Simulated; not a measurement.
# Angle-resolved view of four-layer GeS, part 2 of 4

How far below the vacuum do the levels of four-layer GeS lie, and where along the normal do they sit?

DFT, LDA, plane-wave PAW, default files, scalar-relativistic.

So far. Step 2 (The crystal that the slab is cut from): At this lattice the functional leaves a pressure of -3.4 GPa, which narrows the bands against the functional's own equilibrium.

**3. Relaxing the atoms**

System of this step: GeS. The cell holds 16 atoms: 8 Ge and 8 S. Its edges and angles: a = 3.862 Å, b = 3.868 Å, c = 34.057 Å, α = 90.0°, β = 90.0°, γ = 90.0°. It derives from GeS. How the cell was made: sheets cut from a layered crystal; 4 sheets. Regions: L1, 2 atoms (1 S and 1 Ge); L2, 2 atoms (1 Ge and 1 S); L3, 2 atoms (1 S and 1 Ge); mid, 4 atoms (2 S and 2 Ge); rest, 6 atoms (3 S and 3 Ge). Vacuum lies along c.

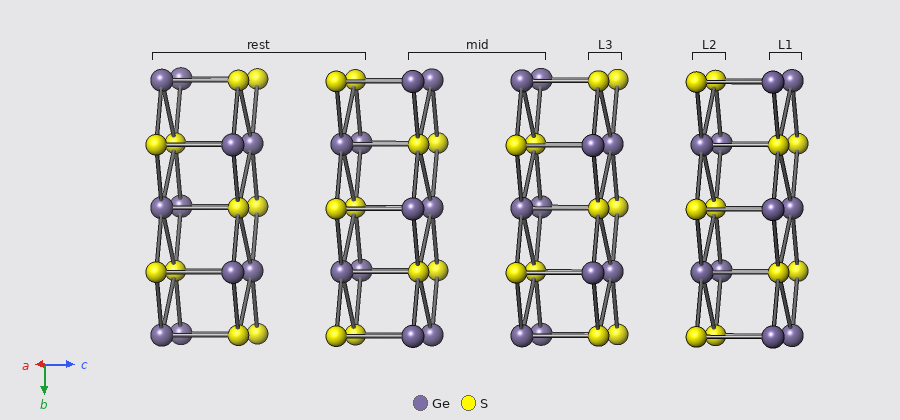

The cell of this step (germanium purple, sulfur yellow). 2×2×1 cells are drawn. Some periodic images of atoms are drawn too.

Levels and vacuum steps follow bond lengths, so the atoms are relaxed first. A dispersion term is on, which sets the spacing of the sheets. Its parameters are those fitted for PBE, a rough choice beside LDA, which binds strongly by itself.

input.yaml reads:

```yaml
crystal:
  lattice:
    - [3.86175071, 0.0, 0.0]
    - [0.0, 3.868237908, 0.0]
    - [0.0, 0.0, 34.0573463827]
  atoms:
    - { symbol: Ge, position: [0.75, 0.0, 0.779783195] }
    - { symbol: S, position: [0.25, 0.5, 0.776277684] }
    - { symbol: S, position: [0.75, 0.0, 0.71075361] }
    - { symbol: Ge, position: [0.25, 0.5, 0.707248099] }
    - { symbol: Ge, position: [0.75, 0.5, 0.617439431] }
    - { symbol: S, position: [0.25, 0.0, 0.613933919] }
    - { symbol: S, position: [0.75, 0.5, 0.548409846] }
    - { symbol: Ge, position: [0.25, 0.0, 0.544904334] }
    - { symbol: Ge, position: [0.75, 0.0, 0.455095666] }
    - { symbol: S, position: [0.25, 0.5, 0.451590154] }
    - { symbol: S, position: [0.75, 0.0, 0.386066081] }
    - { symbol: Ge, position: [0.25, 0.5, 0.382560569] }
    - { symbol: Ge, position: [0.75, 0.5, 0.292751901] }
    - { symbol: S, position: [0.25, 0.0, 0.28924639] }
    - { symbol: S, position: [0.75, 0.5, 0.223722316] }
    - { symbol: Ge, position: [0.25, 0.0, 0.220216805] }
kpoints:
  mp_grid: { grid: [6, 6, 1] }
scf:
  occupations: { method: fermi_dirac, width: 0.02 }
  n_extra_bands: 13
hamiltonian:
  xc: lda
  pseudopotentials: { kind: paw }
  dispersion: d3bj
output:
  forces: true
  write_potential: true
  volumetric_format: []
relax:
  f_tol: 0.03
  max_steps: 45
```

On the command line:

```console
dft run input.yaml --threads 4 --pin off --max-ram 14336MiB --backend cpu --events-out ev --progress --plain --runs-dir out
```

Numbers of over 12 decimals in the logs are rounded to 6 here.

What it wrote:

```text
Warning: the engine holds no damping parameters fitted to this dispersion correction and functional, so the run takes those fitted to pbe (hamiltonian.dispersion, under Limitations)
[...]
Crystal: 16 atoms, lattice volume = 508.754 Å³
Basis set: ecut = 420 eV, 10049 PW (Γ)
Bands: 93, of which v1, the nominal top of the filled ones, is band 80 counted from 1 (79 counted from 0)
Symmetry: 8 space group operations
[...]
k-points: 16 of 36
[...]
SCF iter   1: F=—  HF=-40690.169177 eV  |F-HF|=—  |Δ(HF+E_count)|=         —  Δρ=4.31e-3  dr2=1.23e-1  ethr=1.77e-3  ⟨swp⟩=7.5  Hψ=5589  notcnv=0  defer=6
[...]
SCF iter   7: F=-40690.126906 eV  HF=-40690.126922 eV  |F-HF|=1.63e-5  |Δ(HF+E_count)|=   2.90e-6  Δρ=2.82e-5  dr2=2.07e-5  ethr=1.41e-8  ⟨swp⟩=11.4  Hψ=13771  notcnv=0
WARN: dispersion: an atom stands within reach of a switch of its C6 between two reference coordination numbers of its element: through that C6 alone, e_disp changes by 0.025 eV or more while the distances to its neighbours run over a stretch of 0.05 Å that contains this geometry (sites counted from 0 in the run's list of atoms or, in a supercell that it derives, in that cell's: here a list of 16) — site 4 (Ge): coordination number 3.764 (about 3.41 to 4.12 with every neighbour 0.05 Å farther or nearer), switch near 3.408 between the references 3.897 (weight 0.94) and 2.919 (weight 0.06), e_disp changing by some 0.04 eV; [rest of the remark cut]
SCF 1 converged in 7 iterations: F = -40690.126906 eV  dr2 = 2.07e-5
[...]
relax step   1: F+E_penalty+E_count = -40690.12690583 eV  Δ(F+E_penalty+E_count) = +0.000e0 eV  max|allowed force component| = 2.815e-1 eV/Å  Δτ_max = 0.0000 Å  (7 SCF iters, dr2 threshold 2.25e-5 eV, accepted)
[...]
iter 1 solved again at ethr=1.08e-4 eV; its pass at ethr=3.10e-3 eV (dr2=1.73e-1 eV) is discarded
[...]
SCF iter   7: F=-40690.281863 eV  HF=-40690.281862 eV  |F-HF|=4.35e-7  |Δ(HF+E_count)|=   4.32e-7  Δρ=2.69e-5  dr2=4.47e-6  ethr=3.10e-9  ⟨swp⟩=9.6  Hψ=12840  notcnv=0
[...]
SCF 2 converged in 7 iterations: F = -40690.281863 eV  dr2 = 4.47e-6
relax step   2: F+E_penalty+E_count = -40690.28186285 eV  Δ(F+E_penalty+E_count) = -1.550e-1 eV  max|allowed force component| = 1.538e-1 eV/Å  Δτ_max = 0.1946 Å  (7 SCF iters, dr2 threshold 4.95e-6 eV, accepted)
SCF iter   1: F=—  HF=-40690.473267 eV  |F-HF|=—  |Δ(HF+E_count)|=         —  Δρ=7.42e-3  dr2=2.23e-1  ethr=1.56e-3  ⟨swp⟩=5.4  Hψ=3676  notcnv=0  defer=49
[...]
SCF iter   8: F=-40690.423281 eV  HF=-40690.423281 eV  |F-HF|=2.50e-7  |Δ(HF+E_count)|=   1.04e-6  Δρ=9.69e-6  dr2=7.31e-7  ethr=9.24e-10  ⟨swp⟩=9.1  Hψ=12037  notcnv=0
[...]
SCF 3 converged in 8 iterations: F = -40690.423281 eV  dr2 = 7.31e-7
relax step   3: F+E_penalty+E_count = -40690.42328059 eV  Δ(F+E_penalty+E_count) = -1.414e-1 eV  max|allowed force component| = 9.618e-2 eV/Å  Δτ_max = 0.1946 Å  (8 SCF iters, dr2 threshold 1.48e-6 eV, accepted)
[...]
relax step   4: F+E_penalty+E_count = -40690.53351203 eV  Δ(F+E_penalty+E_count) = -1.102e-1 eV  max|allowed force component| = 6.417e-2 eV/Å  Δτ_max = 0.1968 Å  (8 SCF iters, dr2 threshold 2.76e-6 eV, accepted)
[...]
relax step   5: F+E_penalty+E_count = -40690.57369798 eV  Δ(F+E_penalty+E_count) = -4.019e-2 eV  max|allowed force component| = 5.616e-2 eV/Å  Δτ_max = 0.2000 Å  (8 SCF iters, dr2 threshold 1.61e-6 eV, accepted)
[...]
relax step   6: F+E_penalty+E_count = -40690.57409844 eV  Δ(F+E_penalty+E_count) = -4.005e-4 eV  max|allowed force component| = 3.539e-2 eV/Å  Δτ_max = 0.0165 Å  (6 SCF iters, dr2 threshold 1.40e-6 eV, accepted)
SCF iter   1: F=—  HF=-40690.575101 eV  |F-HF|=—  |Δ(HF+E_count)|=         —  Δρ=2.59e-4  dr2=4.43e-4  ethr=3.10e-6  ⟨swp⟩=3.0  Hψ=2671  notcnv=0  defer=101
[...]
SCF iter   7: F=-40690.574591 eV  HF=-40690.574591 eV  |F-HF|=8.73e-11  |Δ(HF+E_count)|=   1.24e-8  Δρ=8.20e-7  dr2=2.73e-9  ethr=6.25e-11  ⟨swp⟩=9.1  Hψ=10122  notcnv=0
[...]
SCF 7 converged in 7 iterations: F = -40690.574591 eV  dr2 = 2.73e-9
relax step   7: F+E_penalty+E_count = -40690.57459104 eV  Δ(F+E_penalty+E_count) = -4.926e-4 eV  max|allowed force component| = 7.457e-4 eV/Å  Δτ_max = 0.0076 Å  (7 SCF iters, accepted)
NSCF: frozen V_eff on 16 k-points
the band table was solved once a step of the walk had ended and its energy, with any forces and stress, was formed, with the checks that follow a solve (7043 applications of the Hamiltonian). They found nothing against the state; the energy, forces and stress were not computed again (output.eigenvalues in the input reference)
WARN: The output density's exchange-correlation potential varies sharply where the density is thin. Do not read a vacuum level from v_tot or v_xc, or from such a field of the output density. On a cell that repeats whose density bears no net charge and no dipole along the vacuum's axis use v_es (v_loc + v_h of the components); under efield.dipole_correction with no amplitude use v_es + v_field, which holds any externa [...]
SCF converged after 7 iterations
Free energy (F): -40690.574591 eV
[...]
Internal energy: -40690.574591 eV  (E = F + TS)
E sigma→0 (E₀):  -40690.574591 eV
Fermi energy:    3.545915 eV
[...]
--- Forces (eV/Å), atoms counted from 1 ---
  atom   1  Ge     0.00000000     0.00000000     0.00015255
  atom   2  S      0.00000000     0.00000000    -0.00012850
  atom   3  S      0.00000000     0.00000000    -0.00067576
  atom   4  Ge     0.00000000     0.00000000    -0.00060099
  atom   5  Ge     0.00000000     0.00000000     0.00068054
  atom   6  S      0.00000000     0.00000000     0.00074569
  atom   7  S      0.00000000     0.00000000     0.00060031
  atom   8  Ge     0.00000000     0.00000000     0.00069933
  atom   9  Ge     0.00000000     0.00000000    -0.00069933
  atom  10  S      0.00000000     0.00000000    -0.00060031
  atom  11  S      0.00000000     0.00000000    -0.00074569
  atom  12  Ge     0.00000000     0.00000000    -0.00068054
  atom  13  Ge     0.00000000     0.00000000     0.00060099
  atom  14  S      0.00000000     0.00000000     0.00067576
  atom  15  S      0.00000000     0.00000000     0.00012850
  atom  16  Ge     0.00000000     0.00000000    -0.00015255
  max |Σ_I F_I| component: 1.36e-19 eV/Å
--- Band table (eV; the first three rows and the last of 16) ---
  k-point 0: bands = [... 76 lower, 2.2687, 2.2926, 2.4145, 2.4256, 4.0934, 5.0452, 6.3265, 6.4179, ... 9 higher]
  k-point 1: bands = [... 76 lower, 2.1397, 2.3204, 2.3574, 2.4051, 4.2088, 5.1535, 5.6807, 5.9295, ... 9 higher]
  k-point 2: bands = [... 76 lower, 2.6708, 2.7418, 2.9142, 2.9864, 4.1743, 4.3906, 4.4098, 4.4533, ... 9 higher]
  k-point 15: bands = [... 76 lower, 1.1438, 1.1438, 1.1558, 1.1558, 6.3339, 6.3339, 6.3730, 6.3730, ... 9 higher]
--- Relaxed structure (7 steps of the walk, 7 accepted, 0 SCFs on fresh bases) ---
  F+E_penalty+E_count = -40690.57459104 eV   max|allowed force component| = 7.457e-4 eV/Å
  atoms:
    - { symbol: Ge, position: [0.750000, 0, 0.757658] }
    - { symbol: S, position: [0.25, 0.5, 0.755534] }
    - { symbol: S, position: [0.750000, 0, 0.689370] }
    - { symbol: Ge, position: [0.25, 0.5, 0.686928] }
    - { symbol: Ge, position: [0.750000, 0.5, 0.610209] }
    - { symbol: S, position: [0.25, 0, 0.606701] }
    - { symbol: S, position: [0.750000, 0.5, 0.541620] }
    - { symbol: Ge, position: [0.25, 0, 0.538118] }
    - { symbol: Ge, position: [0.750000, 0, 0.461882] }
    - { symbol: S, position: [0.25, 0.5, 0.458380] }
    - { symbol: S, position: [0.750000, 0, 0.393299] }
    - { symbol: Ge, position: [0.25, 0.5, 0.389791] }
    - { symbol: Ge, position: [0.750000, 0.5, 0.313072] }
    - { symbol: S, position: [0.25, 0, 0.310630] }
    - { symbol: S, position: [0.750000, 0.5, 0.244466] }
    - { symbol: Ge, position: [0.25, 0, 0.242342] }
```

It took 1.8 min on 4 threads of Intel Xeon at 2.70GHz, shared host; peak memory 1.5 GiB; 6.7 min of CPU time.

Step by step:

| step | energy less that of the first step (eV) | largest force component (eV/Å) |
| --- | --- | --- |
| 1 | 0.0000 | 0.2815 |
| 2 | -0.1550 | 0.1538 |
| 3 | -0.2964 | 0.0962 |
| 4 | -0.4066 | 0.0642 |
| 5 | -0.4468 | 0.0562 |
| 6 | -0.4472 | 0.0354 |
| 7 | -0.4477 | 0.0007 |

The run keeps the 8 symmetry operations that it works with, so distortions that break them were not tested.

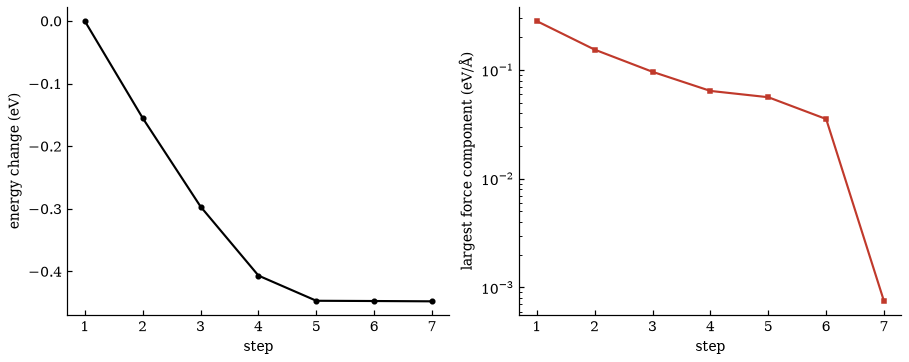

Energy and largest force along the relaxation.

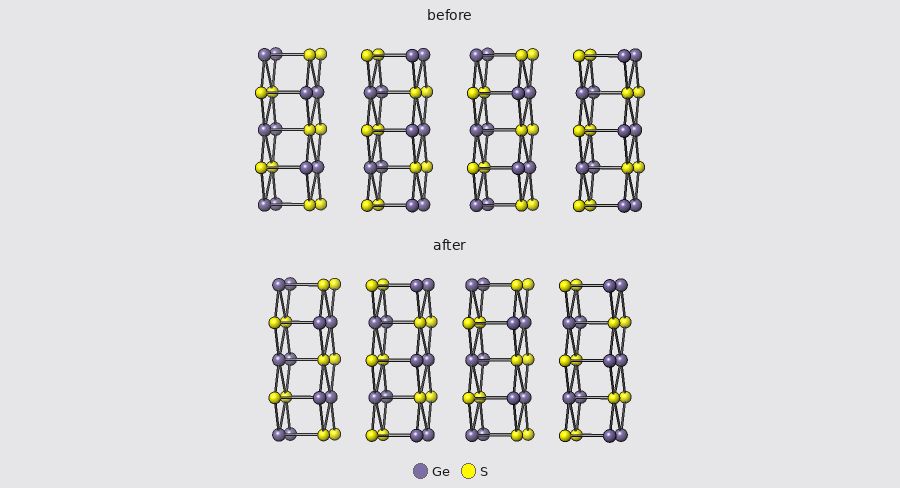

Before and after, at one scale.

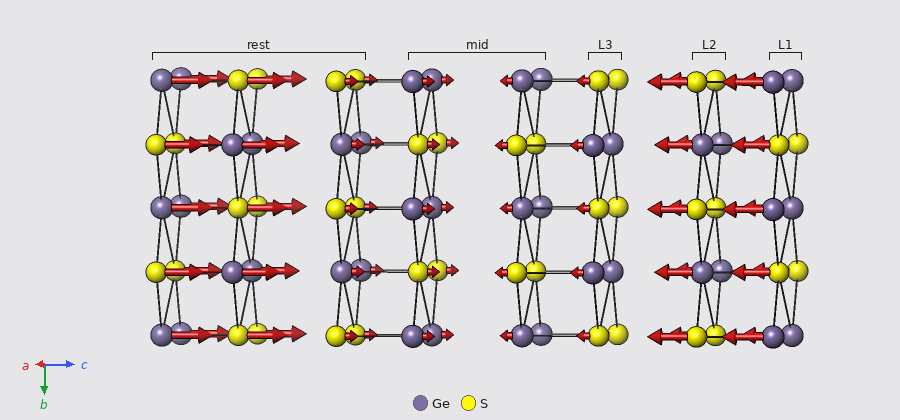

Displacements in the relaxation, exaggerated; the longest in the cell stands for 0.75 Å. 2×2×1 cells are drawn. Some periodic images of atoms are drawn too.

The atoms that moved most (Å):

```csv
atom,dx,dy,dz,length
Ge1,0.000,0.000,-0.754,0.754
Ge16,0.000,0.000,0.754,0.754
S3,0.000,0.000,-0.728,0.728
S14,0.000,0.000,0.728,0.728
S15,0.000,0.000,0.706,0.706
S2,0.000,0.000,-0.706,0.706
Ge4,0.000,0.000,-0.692,0.692
Ge13,0.000,0.000,0.692,0.692
```

Numbers from this step:

| Property | Result |
| --- | --- |
| free energy | -40690.5746 eV |
| Fermi energy | 3.546 eV |
| gap on the k-mesh | 0.9090 eV |
| ionisation potential, upper face | 4.817 eV |
| upper vacuum level less the lowest empty level (Kohn–Sham affinity) | 3.908 eV |
| ionisation potential, lower face | 4.817 eV |

Moves this large partly reflect the lattice, which isn't this functional's own: the parent crystal stands at -3.4 GPa.

**4. Bands by layer**

The main run: bands along the zone's path, each state's share in the top and middle regions, the DOS and the planar potential.

input.yaml reads:

```yaml
crystal:
  lattice:
    - [3.86175071, 0.0, 0.0]
    - [0.0, 3.868237908, 0.0]
    - [0.0, 0.0, 34.0573463827]
  atoms:
    - { symbol: Ge, position: [0.75, 0.0, 0.7576579449] }
    - { symbol: S, position: [0.25, 0.5, 0.7555337305] }
    - { symbol: S, position: [0.75, 0.0, 0.6893704129] }
    - { symbol: Ge, position: [0.25, 0.5, 0.6869283669] }
    - { symbol: Ge, position: [0.75, 0.5, 0.61020876] }
    - { symbol: S, position: [0.25, 0.0, 0.606701395] }
    - { symbol: S, position: [0.75, 0.5, 0.5416201056] }
    - { symbol: Ge, position: [0.25, 0.0, 0.5381177317] }
    - { symbol: Ge, position: [0.75, 0.0, 0.4618822683] }
    - { symbol: S, position: [0.25, 0.5, 0.4583798944] }
    - { symbol: S, position: [0.75, 0.0, 0.393298605] }
    - { symbol: Ge, position: [0.25, 0.5, 0.38979124] }
    - { symbol: Ge, position: [0.75, 0.5, 0.3130716331] }
    - { symbol: S, position: [0.25, 0.0, 0.3106295871] }
    - { symbol: S, position: [0.75, 0.5, 0.2444662695] }
    - { symbol: Ge, position: [0.25, 0.0, 0.2423420551] }
kpoints:
  mp_grid: { grid: [8, 8, 1] }
scf:
  occupations: { method: fermi_dirac, width: 0.02 }
  n_extra_bands: 17
hamiltonian:
  xc: lda
  pseudopotentials: { kind: paw }
output:
  forces: true
  write_potential: true
  volumetric_format: []
  dos:
    projected: true
    de: 0.05
    e_range: [-30, 12]
    method: { smearing: { sigma: 0.12, scheme: gaussian } }
  eigenstates:
    kpoints:
      - [0.5, 0.0, 0.0]
      - [0.45, 0.0, 0.0]
      - [0.4, 0.0, 0.0]
      - [0.35, 0.0, 0.0]
      - [0.3, 0.0, 0.0]
      - [0.25, 0.0, 0.0]
      # [... 28 more points ...]
      - [0.5, 0.125, 0.0]
      - [0.5, 0.0625, 0.0]
    e_range: [-8.0, 6.0]
    unfold:
      supercell_matrix: [[1, 0, 0], [0, 1, 0], [0, 0, 1]]
      layers:
        axis: 3
        edges: [0.124893, 0.351431, 0.39091, 0.60909, 0.648568, 0.875105]
```

What it wrote:

```text
[...]
Crystal: 16 atoms, lattice volume = 508.754 Å³
Basis set: ecut = 420 eV, 10049 PW (Γ)
Bands: 97, of which v1, the nominal top of the filled ones, is band 80 counted from 1 (79 counted from 0)
Symmetry: 8 space group operations
[...]
k-points: 25 of 64
[...]
SCF iter   1: F=—  HF=-40685.750864 eV  |F-HF|=—  |Δ(HF+E_count)|=         —  Δρ=4.44e-3  dr2=1.84e-1  ethr=1.77e-3  ⟨swp⟩=7.3  Hψ=9725  notcnv=0  defer=28
[...]
SCF iter   9: F=-40685.700867 eV  HF=-40685.700867 eV  |F-HF|=3.49e-10  |Δ(HF+E_count)|=   1.06e-7  Δρ=2.32e-6  dr2=2.46e-8  ethr=6.25e-11  ⟨swp⟩=16.2  Hψ=21595  notcnv=0
SCF 1 converged in 9 iterations: F = -40685.700867 eV  dr2 = 2.46e-8
[...]
SCF converged after 9 iterations
Free energy (F): -40685.700867 eV
[...]
Internal energy: -40685.700867 eV  (E = F + TS)
E sigma→0 (E₀):  -40685.700867 eV
Fermi energy:    3.521451 eV
[...]
--- Forces (eV/Å), atoms counted from 1 ---
  atom   1  Ge     0.00000000     0.00000000     0.04328185
  atom   2  S      0.00000000     0.00000000     0.09020491
  atom   3  S      0.00000000     0.00000000     0.04841861
  atom   4  Ge     0.00000000     0.00000000     0.04977033
  atom   5  Ge     0.00000000     0.00000000     0.00750970
  atom   6  S      0.00000000     0.00000000     0.00528462
  atom   7  S      0.00000000     0.00000000     0.00202806
  atom   8  Ge     0.00000000     0.00000000     0.00256724
  atom   9  Ge     0.00000000     0.00000000    -0.00256724
  atom  10  S      0.00000000     0.00000000    -0.00202806
  atom  11  S      0.00000000     0.00000000    -0.00528462
  atom  12  Ge     0.00000000     0.00000000    -0.00750970
  atom  13  Ge     0.00000000     0.00000000    -0.04977033
  atom  14  S      0.00000000     0.00000000    -0.04841861
  atom  15  S      0.00000000     0.00000000    -0.09020491
  atom  16  Ge     0.00000000     0.00000000    -0.04328185
  max |Σ_I F_I| component: 6.94e-18 eV/Å
--- Band table (eV; the first three rows and the last of 25) ---
  k-point 0: bands = [... 76 lower, 2.2684, 2.2923, 2.4139, 2.4249, 4.0953, 5.0463, 6.3270, 6.4202, ... 13 higher]
  k-point 1: bands = [... 76 lower, 2.2050, 2.3042, 2.3815, 2.3986, 4.1484, 5.1035, 6.0986, 6.2698, ... 13 higher]
  k-point 2: bands = [... 76 lower, 2.3763, 2.3897, 2.5254, 2.5366, 4.4441, 4.8463, 5.0994, 5.1131, ... 13 higher]
  k-point 24: bands = [... 76 lower, 1.1440, 1.1440, 1.1563, 1.1563, 6.3359, 6.3359, 6.3745, 6.3745, ... 13 higher]
```

Wall time 63 s (4 threads); peak memory 2.2 GiB; 4.1 min of CPU time.

Numbers from this step:

```yaml
free_energy: -40685.7009 eV
fermi_energy: 3.521 eV
gap_on_the_k_mesh: 0.8954 eV
share_of_occupied_states_in_no_projected_shell: 0.0039 of the occupied states in the window
ionisation_potential_upper_face: 4.831 eV
upper_vacuum_level_less_the_lowest_empty_level_kohn_sham_affinity: 4.067 eV
ionisation_potential_lower_face: 4.831 eV
gap_on_the_path: 0.764 eV
```

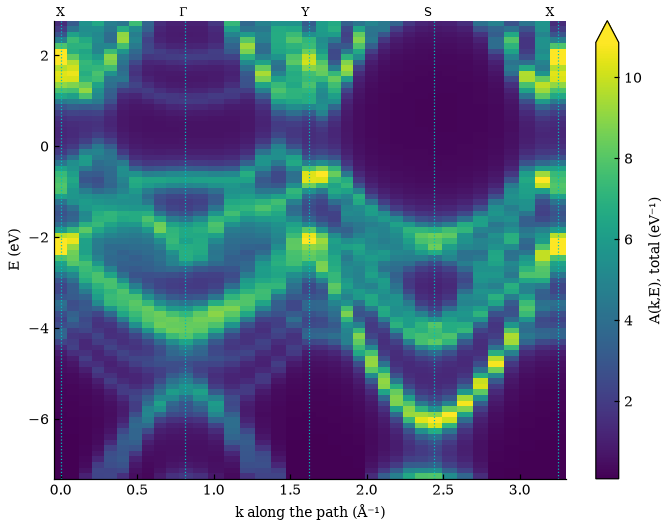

A(k,E), total over k along the path and E. Zero: valence-band maximum.

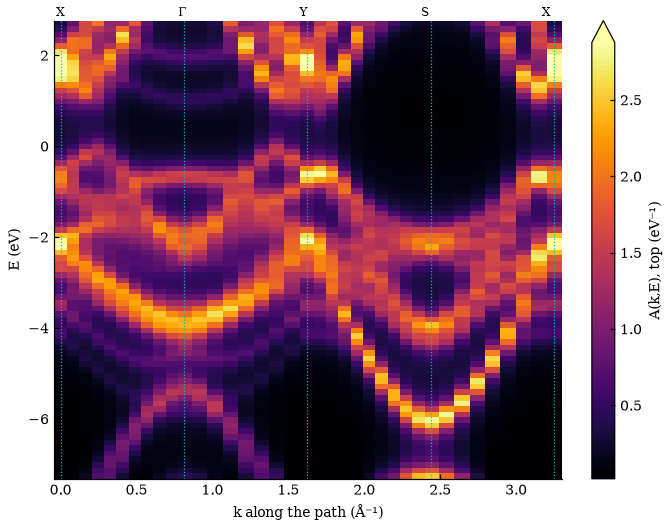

A(k,E), top over k along the path and E. Zero: valence-band maximum.

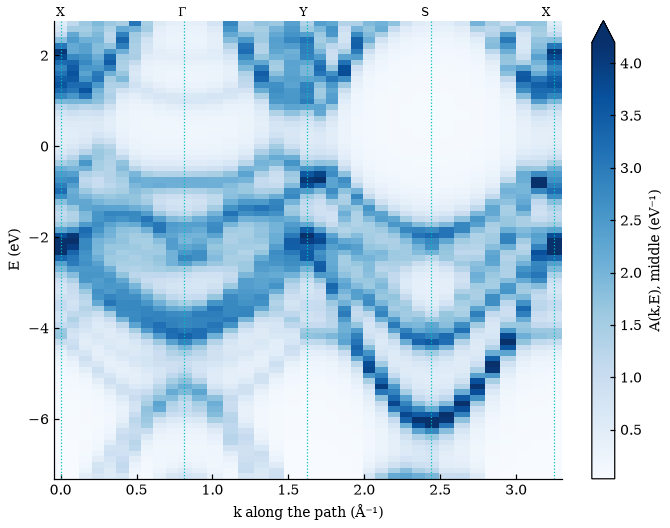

A(k,E), middle over k along the path and E. Zero: valence-band maximum.

(Continued in part 3 of 4.)

[Logs are printed without paths, hosts, clocks, repeated set-up lines and the standing remarks that a program may print on its own settings, such as how far it seeks lower states.]

[Hosts, paths, dates, database ids (printed as entryN), source tags and the programs' standing remarks are cut or masked in the printed files.]

[Maps of the electrostatic potential energy from the program leave out the sawtooth potential of an applied field or a dipole correction, so their vacuum need not be flat; work functions include it.]
